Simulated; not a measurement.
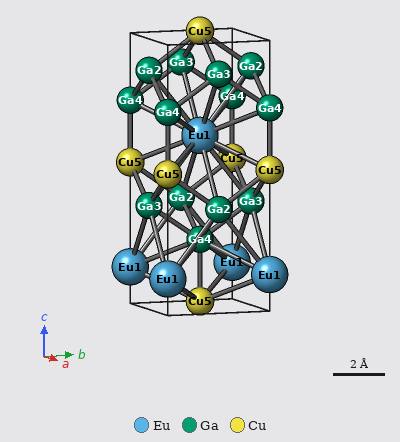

*The input geometry (ball-and-stick view of the cell 2 times as large as that of the calculation, set on its symmetry axes, seen slightly off an axis; atoms are numbered from 1 in the order of the input). An atom can appear more than once, as a periodic image.*

EuGa3Cu: single-point calculation

The run: single-point calculation of EuGa3Cu (I4mm, 5 atoms in the cell). Method and program: DFT PBEsol, scalar-relativistic, plane waves, PAW, spin-polarised.

The structure derives from an entry of the Crystallography Open Database. Figures and captions count atoms from 1; the log counts them from 0 in places.

Input:
```yaml
crystal:
  lattice:
    - [-2.13652448, 2.13652448, 5.36265688]
    - [2.13652448, -2.13652448, 5.36265688]
    - [2.13652448, 2.13652448, -5.36265688]
  atoms:
    - { symbol: Eu, position: [0.1352, 0.1352, 0.0], spin: 7.0 }
    - { symbol: Ga, position: [0.884, 0.384, 0.5] }
    - { symbol: Ga, position: [0.384, 0.884, 0.5] }
    - { symbol: Ga, position: [0.75099, 0.75099, 0.0] }
    - { symbol: Cu, position: [0.52181, 0.52181, 0.0] }
basis:
  ecutwfc: 420
kpoints:
  mp_grid: { grid: [6, 6, 6] }
hamiltonian:
  xc: pbesol
scf:
  occupations: { method: gaussian, width: 0.1 }
  lower_state_search: "off"
output:
  forces: true
  stress: true
  eigenvalues: true
  populations: true
  hubbard: { sites: [{ species: Eu, l: f }] }
magnetization:
  spin_polarized: true
```

Launch command:
```bash
dft run input.yaml --threads 8 --pin off --max-ram 14336MiB --backend cpu --events-out ev --progress --plain --runs-dir out
```

The program's output:
```
basis.fft_grid_basis auto: the FFT boxes are laid along the combinations [[1, 0, 1], [0, 1, 1], [0, 0, 1]] of the cell's own vectors, 4.273, 4.273 and 6.155 Å long. The dense box has 30×30×45 points. Along the cell's own vectors, as sized, it would have 45×45×45, 2.25 times as many. Of the 8 symmetry operations that the crystal satisfies within crystal.symmetry.tolerance (time reversal apart; of a slab, those that keep its plane) the dense box along the cell's own vectors carries 8, and the one as laid loses 6 of those. basis.fft_grid_basis: typed keeps the cell's own vectors: state it where this run's energies or levels are differenced outside the engine with another run's, or held beside a run that keeps those vectors.
Eu: projections on atomic orbitals take those of the free atom [Kr 4d10] 4f7 5s2 5p6 5d0 6s2, of charge +0.00 (hamiltonian.pseudopotentials.projection_atoms); the dataset's partial waves leave at most 1.0e-3 of an orbital's norm unspanned inside its sphere
Engine: dft, aarch64-unknown-linux-gnu
Pseudopotentials: kind: paw
Pseudopotential: Eu, paw, valence charge 17, recommended cutoff 420 eV (normal), Eu.paw
Pseudopotential: Ga, paw, valence charge 13, recommended cutoff 420 eV (normal), Ga.paw
Pseudopotential: Cu, paw, valence charge 19, recommended cutoff 420 eV (normal), Cu.paw
Functional definition: PBEsol
  exchange = pbesol_x
  correlation = pbesol_c
Crystal: 5 atoms, lattice volume = 97.916 Å³
Basis set: ecut = 420 eV, 1929 PW (Γ), FFT grids on a1+a3, a2+a3, a3, exchange–correlation on 60×60×90 points (8 copies of the dense FFT grid, shifted against one another)
Bands: 50, of which v1, the nominal top of the filled ones, is band 38 counted from 1 (37 counted from 0)
Symmetry: 8 space group operations
Space group: I4mm (ITA 107), of the structure as read, at distance tolerance 4.6e-5 Å
Magnetic group: BNS 107.227 (UNI 887), of the structure as read, at distance tolerance 4.6e-5 Å
k-points: 30 of 216 (time reversal used)
Non-local potential: Eu, projectors of the file, l = 0: 3, l = 1: 2, l = 2: 2, l = 3: 3
Non-local potential: Ga, projectors of the file, l = 0: 2, l = 1: 2, l = 2: 3, l = 3: 1
Non-local potential: Cu, projectors of the file, l = 0: 3, l = 1: 2, l = 2: 3, l = 3: 1
PAW form: soft (Blöchl's): semilocal exchange-correlation on the pseudo side does not see the compensation charge
PAW frozen core: Eu, regenerated for the run's functional, and the local potential with it (the file was generated under x = pbe(κ = 0.804, μ = 0.2195149727645171), c = pbe(β = 0.06672455060314922))
PAW frozen core: Ga, regenerated for the run's functional, and the local potential with it (the file was generated under x = pbe(κ = 0.804, μ = 0.2195149727645171), c = pbe(β = 0.06672455060314922))
PAW frozen core: Cu, regenerated for the run's functional, and the local potential with it (the file was generated under x = pbe(κ = 0.804, μ = 0.2195149727645171), c = pbe(β = 0.06672455060314922))
PAW one-centre angular grid: Eu, 590 points (default); XC on 64 Gauss nodes
PAW one-centre angular grid: Ga, 590 points (default); XC on 64 Gauss nodes
PAW one-centre angular grid: Cu, 590 points (default); XC on 64 Gauss nodes
Initial density: superposition of atomic densities (chi_scale 0.1, normalization cell)
Starting moments: Σ|m| = 7 μB on 1 of 5 sites
Initial wavefunctions: pseudopotential atomic-orbital guess
Functional: x = pbesol(κ = 0.804, μ = 0.12345679012345678), c = pbesol(β = 0.046)
SCF iter   1: F=—  HF=-26485.869283 eV  |F-HF|=—  |Δ(HF+E_count)|=         —  Δρ=2.38e-1 (↑2.38e-1 ↓1.91e-1)  dr2=5.06e1  dr2_m=2.81e1  M=7.455 μB ∫|m|=7.584 μB  β_m=1.00  ethr=3.10e-3  ⟨swp⟩=6.2  Hψ=9934  notcnv=0  defer=4
preconditioner: auto → Kerker (q_TF=auto, 2.610 Å⁻¹)  [metal: Δε(μ)=0.007 eV  Ē_g=12.260 eV  σ=0.100 eV  W_gap=0.04  n_scr=32 (ndim 8)  ℏωp=30.3 eV  f_vac=0.000  D(μ)=3.42/eV (n_scr^D=32)]
spin=Collinear: Kerker preconditioning applied to the charge; magnetization (m = ρ↑ − ρ↓) channel mixes plain (no charge-response kernel on spin).
SCF iter   2: F=—  HF=-26479.804135 eV  |F-HF|=—  |Δ(HF+E_count)|=    6.07e0  Δρ=6.95e-2 (↑6.95e-2 ↓6.10e-2)  dr2=1.05e1  dr2_m=1.23e-1  M=6.386 μB ∫|m|=6.541 μB  β_m=0.30  ethr=3.10e-3  ⟨swp⟩=3.5  Hψ=8274  notcnv=0  defer=220
SCF iter   3: F=—  HF=-26481.278196 eV  |F-HF|=—  |Δ(HF+E_count)|=    1.47e0  Δρ=5.56e-2 (↑5.56e-2 ↓1.72e-2)  dr2=2.00e0  dr2_m=9.71e-1  M=7.270 μB ∫|m|=7.331 μB  β_m=1.00  ethr=3.10e-3  ⟨swp⟩=3.0  Hψ=6753  notcnv=0  defer=222
SCF iter   4: F=—  HF=-26482.708666 eV  |F-HF|=—  |Δ(HF+E_count)|=    1.43e0  Δρ=3.03e-2 (↑3.03e-2 ↓9.26e-3)  dr2=1.14e0  dr2_m=1.61e-1  M=7.192 μB ∫|m|=7.247 μB  β_m=1.00  ethr=2.67e-3  ⟨swp⟩=2.5  Hψ=4208  notcnv=0  defer=217
SCF iter   5: F=—  HF=-26485.100416 eV  |F-HF|=—  |Δ(HF+E_count)|=    2.39e0  Δρ=1.79e-1 (↑1.79e-1 ↓1.07e-2)  dr2=3.30e1  dr2_m=7.28e0  M=5.158 μB ∫|m|=5.325 μB  β_m=0.30  ethr=1.53e-3  ⟨swp⟩=4.0  Hψ=7900  notcnv=0  defer=281
SCF iter   6: F=—  HF=-26484.360219 eV  |F-HF|=—  |Δ(HF+E_count)|=   7.40e-1  Δρ=3.51e-2 (↑3.51e-2 ↓2.14e-2)  dr2=6.55e-1  dr2_m=5.71e-1  M=6.989 μB ∫|m|=7.079 μB  β_m=1.00  ethr=1.53e-3  ⟨swp⟩=3.7  Hψ=7229  notcnv=0  defer=199
SCF iter   7: F=—  HF=-26484.409566 eV  |F-HF|=—  |Δ(HF+E_count)|=   4.93e-2  Δρ=2.19e-2 (↑2.19e-2 ↓6.68e-3)  dr2=5.69e-1  dr2_m=9.06e-2  M=7.078 μB ∫|m|=7.152 μB  β_m=1.00  ethr=8.73e-4  ⟨swp⟩=2.1  Hψ=4407  notcnv=0  defer=214
SCF iter   8: F=—  HF=-26484.745003 eV  |F-HF|=—  |Δ(HF+E_count)|=   3.35e-1  Δρ=1.27e-2 (↑1.27e-2 ↓5.05e-3)  dr2=2.40e-1  dr2_m=2.51e-2  M=7.006 μB ∫|m|=7.091 μB  β_m=0.30  ethr=7.59e-4  ⟨swp⟩=2.2  Hψ=3575  notcnv=0  defer=219
Mixer restart at iter 8: flushing history
spin-set hold released at iteration 8 (site moments contracting): the magnetisation degrees of freedom join the quasi-Newton model from the next iteration; the mixer history was flushed
SCF iter   9: F=—  HF=-26484.876966 eV  |F-HF|=—  |Δ(HF+E_count)|=   1.32e-1  Δρ=2.01e-2 (↑2.01e-2 ↓3.11e-3)  dr2=3.41e-1  dr2_m=1.10e-1  M=6.708 μB ∫|m|=6.805 μB  β_m=0.28  ethr=3.20e-4  ⟨swp⟩=2.7  Hψ=4726  notcnv=0  defer=219
SCF iter  10: F=—  HF=-26484.926288 eV  |F-HF|=—  |Δ(HF+E_count)|=   4.93e-2  Δρ=1.48e-2 (↑1.48e-2 ↓2.22e-3)  dr2=2.69e-1  dr2_m=4.02e-2  M=7.031 μB ∫|m|=7.112 μB  β_m=0.15  ethr=3.20e-4  ⟨swp⟩=2.7  Hψ=4977  notcnv=0  defer=214
SCF iter  11: F=—  HF=-26484.950036 eV  |F-HF|=—  |Δ(HF+E_count)|=   2.37e-2  Δρ=2.74e-3 (↑2.74e-3 ↓1.85e-3)  dr2=1.91e-2  dr2_m=8.90e-4  M=6.904 μB ∫|m|=7.004 μB  β_m=0.25  ethr=3.20e-4  ⟨swp⟩=2.3  Hψ=3573  notcnv=0  defer=218
SCF iter  12: F=—  HF=-26484.984310 eV  |F-HF|=—  |Δ(HF+E_count)|=   3.43e-2  Δρ=4.03e-3 (↑4.03e-3 ↓9.21e-4)  dr2=9.89e-3  dr2_m=5.26e-3  M=6.833 μB ∫|m|=6.941 μB  β_m=0.63  ethr=2.55e-5  ⟨swp⟩=2.3  Hψ=4932  notcnv=0  defer=217
SCF iter  13: F=—  HF=-26484.984722 eV  |F-HF|=—  |Δ(HF+E_count)|=   4.12e-4  Δρ=1.77e-3 (↑1.77e-3 ↓7.15e-4)  dr2=2.41e-3  dr2_m=8.64e-4  M=6.847 μB ∫|m|=6.957 μB  β_m=0.81  ethr=1.32e-5  ⟨swp⟩=1.5  Hψ=3056  notcnv=0  defer=217
SCF iter  14: F=—  HF=-26484.984656 eV  |F-HF|=—  |Δ(HF+E_count)|=   6.61e-5  Δρ=2.78e-4 (↑2.78e-4 ↓2.18e-4)  dr2=1.41e-4  dr2_m=1.04e-5  M=6.855 μB ∫|m|=6.966 μB  β_m=0.76  ethr=3.21e-6  ⟨swp⟩=1.9  Hψ=3402  notcnv=0  defer=217
SCF iter  15: F=—  HF=-26484.984644 eV  |F-HF|=—  |Δ(HF+E_count)|=   1.20e-5  Δρ=4.43e-4 (↑4.43e-4 ↓7.79e-5)  dr2=2.20e-4  dr2_m=4.30e-5  M=6.852 μB ∫|m|=6.964 μB  β_m=0.76  ethr=1.88e-7  ⟨swp⟩=2.0  Hψ=3371  notcnv=0  defer=217
SCF iter  16: F=—  HF=-26484.984634 eV  |F-HF|=—  |Δ(HF+E_count)|=   9.79e-6  Δρ=1.84e-4 (↑1.84e-4 ↓4.93e-5)  dr2=4.50e-5  dr2_m=6.72e-6  M=6.855 μB ∫|m|=6.966 μB  β_m=0.80  ethr=1.88e-7  ⟨swp⟩=1.0  Hψ=2789  notcnv=0  defer=217
SCF iter  17: F=—  HF=-26484.984634 eV  |F-HF|=—  |Δ(HF+E_count)|=   2.44e-7  Δρ=9.82e-5 (↑9.82e-5 ↓2.03e-5)  dr2=1.01e-5  dr2_m=2.19e-6  M=6.858 μB ∫|m|=6.968 μB  β_m=0.76  ethr=6.01e-8  ⟨swp⟩=1.8  Hψ=4142  notcnv=0  defer=217
SCF iter  18: F=—  HF=-26484.984633 eV  |F-HF|=—  |Δ(HF+E_count)|=   7.34e-7  Δρ=4.23e-5 (↑4.23e-5 ↓1.50e-5)  dr2=2.32e-6  dr2_m=3.48e-7  M=6.857 μB ∫|m|=6.968 μB  β_m=0.88  ethr=1.34e-8  ⟨swp⟩=1.8  Hψ=3305  notcnv=0  defer=217
SCF iter  19: F=—  HF=-26484.984633 eV  |F-HF|=—  |Δ(HF+E_count)|=   9.28e-8  Δρ=6.27e-5 (↑6.27e-5 ↓7.26e-6)  dr2=3.94e-6  dr2_m=8.67e-7  M=6.856 μB ∫|m|=6.967 μB  β_m=0.88  ethr=3.09e-9  ⟨swp⟩=1.7  Hψ=3078  notcnv=0  defer=217
SCF iter  20: F=—  HF=-26484.984633 eV  |F-HF|=—  |Δ(HF+E_count)|=   2.72e-7  Δρ=1.06e-5 (↑1.06e-5 ↓1.34e-6)  dr2=1.13e-7  dr2_m=2.36e-8  M=6.857 μB ∫|m|=6.968 μB  β_m=0.94  ethr=3.09e-9  ⟨swp⟩=1.4  Hψ=2854  notcnv=0  defer=217
SCF iter  21: F=-26484.984633 eV  HF=-26484.984633 eV  |F-HF|=4.03e-9  |Δ(HF+E_count)|=   4.47e-9  Δρ=1.25e-6 (↑1.25e-6 ↓8.43e-7)  dr2=3.34e-9  dr2_m=1.13e-10  M=6.857 μB ∫|m|=6.968 μB  ethr=1.33e-10  ⟨swp⟩=10.9  Hψ=12044  notcnv=0
SCF 1 converged in 21 iterations: F = -26484.984633 eV  dr2 = 3.34e-9
  greatest PAW one-centre occupation: 1.000 electrons in one spin orbital (limit 2), on the Cu atom at site 4 (counted from 0), in its partial waves of l = 0
```

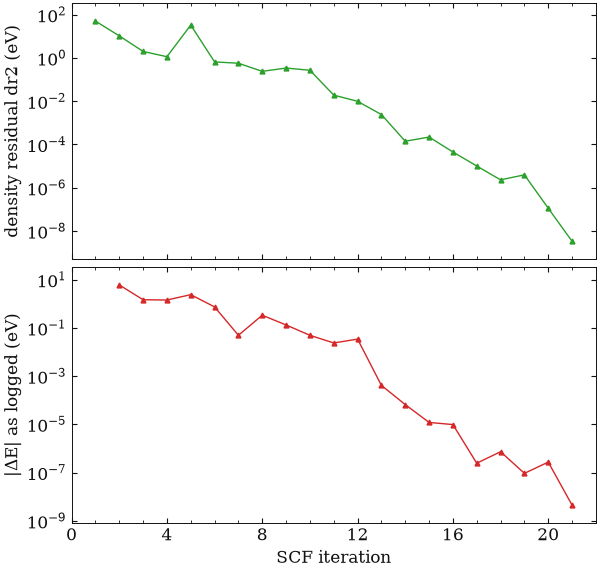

*Convergence of the self-consistent field: density residual dr2 and size of the energy change against the SCF iteration.*

The residual comes down, with one marked jump up, by a factor of about 30, at step 5.

```
SCF converged after 21 iterations
Magnetization: 6.8570 μB (40.9285 up, 34.0715 down)
Absolute magnetization: 6.9668 μB (∫|ρ↑−ρ↓|, with the PAW one-centre terms)
Spin contamination: 0.0938 ħ² per cell (⟨S²⟩ above its minimum at these occupations)
Per-site moments (μB) at R_I (Å): [(6.704224490675093, 1.3435396851900907), (-0.00737081539892297, 1.0597196599764827), (-0.007370815398923024, 1.0597196599764827), (-0.012374493609956723, 1.0139363056006805), (0.0007895435115353441, 1.0139363056006805)]
Free energy (F): -26484.984633 eV
Harris-Foulkes:  -26484.984633 eV  (|F-HF|=4.03e-9)
Internal energy: -26484.967227 eV  (E = F + TS)
E sigma→0 (E₀):  -26484.975930 eV
Entropy (-TS):   -0.017406 eV (-3.481 meV/atom)
Fermi energy:    11.331726 eV
--- Per-component energies (eV) ---
  E_band       = -503.406700
  E_kinetic    = 1001.728352
  E_local      = -12302.228760  (includes V_loc(G=0)·N_el)
  E_nonlocal   = 2130.840486
  E_hartree    = 5526.084996
  E_xc         = -473.524189
  E_vxc        = -495.703121  (∫ρ·V_xc dr)
  E_paw        = -13751.445835  (= ΣΔE_a)
  E_vpaw       = -1890.218830  (= ΣTr[D̂ρ^β])
  E_aug_tail   = -0.000078  (compensation charges beyond the density's cutoff)
  E_ewald      = -8619.804165
  E_core_change = 3.381967  (= ΣΔE_core)
  E_smearing   = -0.017406  (= −TS)
  E_closure    = 0.000000  (closes the sum)
  Σ components = -26484.984633   (vs F -26484.984633, Δ=0.00e0)
--- Forces (eV/Å), atoms counted from 1 ---
  atom   1  Eu     0.00000000     0.00000000    -0.07323025
  atom   2  Ga     0.00000000    -0.00000000     0.75071603
  atom   3  Ga    -0.00000000     0.00000000     0.75071603
  atom   4  Ga     0.00000000     0.00000000    -0.97564051
  atom   5  Cu    -0.00000000    -0.00000000    -0.45255808
  max |Σ_I F_I| component: 3.22e-6 eV/Å
--- Stress (GPa, compression-positive) ---
       -4.335173      -0.000000      -0.000000
       -0.000000      -4.335173       0.000000
       -0.000000       0.000000      -4.647964
  P = ⅓ Tr σ = -4.4394 GPa (-44.394 kbar)
--- Band table (eV; the first three rows and the last of 60) ---
  k-point 0 ↑: bands = ["-101.0583", "-58.5968", "-58.5675", "-58.5675", "-29.8021", "-8.5931", "-8.4686", "-8.4686", "-3.4872", "-3.4642", "-3.4476", "-3.4476", "-3.3730", "-3.3382", "-3.2201", "-3.2201", "-3.1846", "-3.1450", "-3.1304", "-3.0993", "-3.0602", "-3.0602", "-3.0542", "1.2121", "6.6504", "7.6536", "8.0064", "8.0261", "8.0261", "8.4946", "8.7291", "9.7228", "9.9614", "9.9614", "11.0122", "11.0122", "11.0613", "11.0613", "11.0720", "11.0853", "11.2023", "11.9101", "13.5509", "13.7423", "13.7423", "15.0575", "15.7040", "16.2017", "16.2017", "16.8290"]
  k-point 1 ↑: bands = ["-101.0583", "-58.5968", "-58.5676", "-58.5676", "-29.8004", "-8.5865", "-8.4985", "-8.4929", "-3.5006", "-3.4573", "-3.4407", "-3.3811", "-3.3779", "-3.3173", "-3.2527", "-3.2199", "-3.1899", "-3.1680", "-3.1481", "-3.1291", "-3.0682", "-3.0520", "-3.0224", "1.6824", "6.6301", "6.6671", "7.6905", "8.1536", "8.4200", "8.5149", "8.5822", "8.9007", "9.9826", "10.8871", "10.9472", "11.0494", "11.0578", "11.0600", "11.0779", "11.0916", "11.1415", "11.6344", "12.7497", "14.1902", "14.6108", "14.8510", "15.7043", "16.0976", "16.1842", "17.0481"]
  k-point 2 ↑: bands = ["-101.0583", "-58.5968", "-58.5676", "-58.5676", "-29.7972", "-8.5751", "-8.5483", "-8.5411", "-3.5002", "-3.4690", "-3.4236", "-3.3817", "-3.3408", "-3.3079", "-3.2680", "-3.2575", "-3.1967", "-3.1690", "-3.1589", "-3.1226", "-3.0670", "-3.0579", "-2.9897", "2.9939", "5.5290", "6.1965", "7.4801", "8.2832", "8.3841", "8.4079", "8.5420", "8.7363", "9.6054", "10.1626", "10.2637", "11.0172", "11.0383", "11.0544", "11.0873", "11.0978", "11.1022", "11.1173", "13.1232", "14.5800", "15.0327", "15.0763", "15.8394", "16.5819", "17.2508", "17.2777"]
  k-point 29 ↓: bands = ["-101.0528", "-58.5994", "-58.5586", "-58.5586", "-26.8005", "-6.4120", "-6.2290", "-6.2290", "-3.4893", "-3.4780", "-3.4518", "-3.4518", "-3.3772", "-3.3341", "-3.2219", "-3.2219", "-3.1892", "-3.1483", "-3.1325", "-3.1021", "-3.0657", "-3.0657", "-3.0543", "1.8319", "4.7829", "7.5316", "8.1555", "8.2273", "8.2273", "8.5093", "9.8612", "9.8612", "9.8939", "12.1374", "12.6719", "13.8588", "13.8588", "14.1516", "14.5582", "14.6199", "15.3713", "15.3713", "15.5959", "15.8081", "15.8081", "16.0441", "16.1359", "16.4701", "16.7016", "16.7016"]
--- Löwdin populations: 5 sites ---
  site symbol       q [e]    m [muB]
     0     Eu     16.8331     6.9002
     1     Ga     13.2286    -0.0074
     2     Ga     13.2286    -0.0074
     3     Ga     13.2784    -0.0266
     4     Cu     18.2971    -0.0066
  spilling = 0.001788 (of n_electrons = 75.000000)
--- Occupation matrices: 1 shell (Löwdin-built; ε = 2.00e-2, provisional) ---
  Eu0 f_4F: site group C4v (4mm)
  Eu0 f_4F up     Tr n = 6.7480  λ = 0.943 0.951 0.951 0.963 0.970 0.985 0.985  [7× z3 0.14 E(0.57)]
  Eu0 f_4F dn     Tr n = 0.0304  λ = 0.003 0.003 0.004 0.005 0.005 0.005 0.005  [7× z3 0.14 E(0.57)]
  Tr n, λ and their labels are of the run-group-symmetrised matrices; stabiliser: 8 of 16 elements of G0×{1,Θ} (closed), max defect 2.7e-15 at τ = 4.2e-3
```

File populations.tsv:
```
# site	symbol	l	j	q_up	q_dn
# orbitals = lowdin
# n_electrons = 75.000000
# spilling = 0.001788
# projection_atom_Eu: [Kr 4d10] 4f7 5s2 5p6 5d0 6s2
0	Eu	0_5S	-	0.961809	0.966976
0	Eu	0_6S	-	0.183187	0.164613
0	Eu	1_5P	-	2.987263	2.980409
0	Eu	2_5D	-	0.986432	0.824031
0	Eu	3_4F	-	6.747994	0.030413
1	Ga	0_4S	-	0.565937	0.578944
1	Ga	1_4P	-	1.052238	1.046838
1	Ga	2_3D	-	4.992420	4.992244
2	Ga	0_4S	-	0.565937	0.578944
2	Ga	1_4P	-	1.052238	1.046838
2	Ga	2_3D	-	4.992420	4.992244
3	Ga	0_4S	-	0.536734	0.551078
3	Ga	1_4P	-	1.099910	1.112678
3	Ga	2_3D	-	4.989271	4.988714
4	Cu	0_3S	-	0.993608	0.993536
4	Cu	0_4S	-	0.303103	0.313164
4	Cu	1_3P	-	2.997777	2.997607
4	Cu	2_3D	-	4.850798	4.847539
```

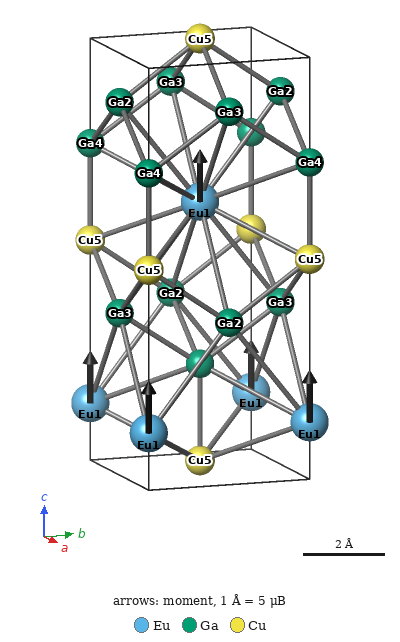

*Magnetic moments of the sites as black arrows (ball-and-stick view of the cell 2 times as large as that of the calculation, set on its symmetry axes, seen slightly off an axis; atoms are numbered from 1 in the order of the input); small moments hardly show. The run is collinear, so the axis drawn is arbitrary.*

Site moments: Eu1 (6.70 μB). They are counted near the atoms and needn't add up to the moment of the cell.

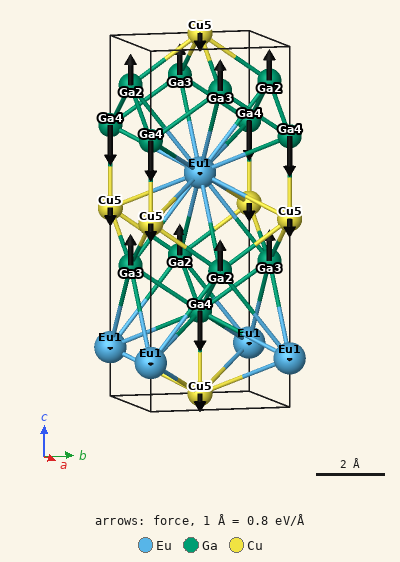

*Forces on the atoms as black arrows (ball-and-stick view of the cell 2 times as large as that of the calculation, set on its symmetry axes, seen slightly off an axis; atoms are numbered from 1 in the order of the input).*

The largest act on Ga4 (0.98 eV/Å); Ga2, Ga3 (0.75 eV/Å); Cu5 (0.45 eV/Å). The geometry is not a stationary point of this energy.

Key numbers:

- outcome: converged
- space group (tolerance 0.01 Å): I4mm (107)
- electrons treated: 75
- free energy: −26484.9846 eV
- Fermi energy: 11.332 eV
- gap on the k-point mesh: none (metallic)
- net moment of the cell: 6.86 μB
- integrated absolute moment: 6.97 μB
- pressure: −4.44 GPa
- largest force (length of the vector): 0.976 eV/Å
- hardware: 8 threads of Arm Neoverse N1, 24 GiB of memory available, shared host
- wall time: 16 s (CPU time 1.9 min)
- peak memory: 0.67 GiB

Notes:

The electronic state found may not be the lowest one.
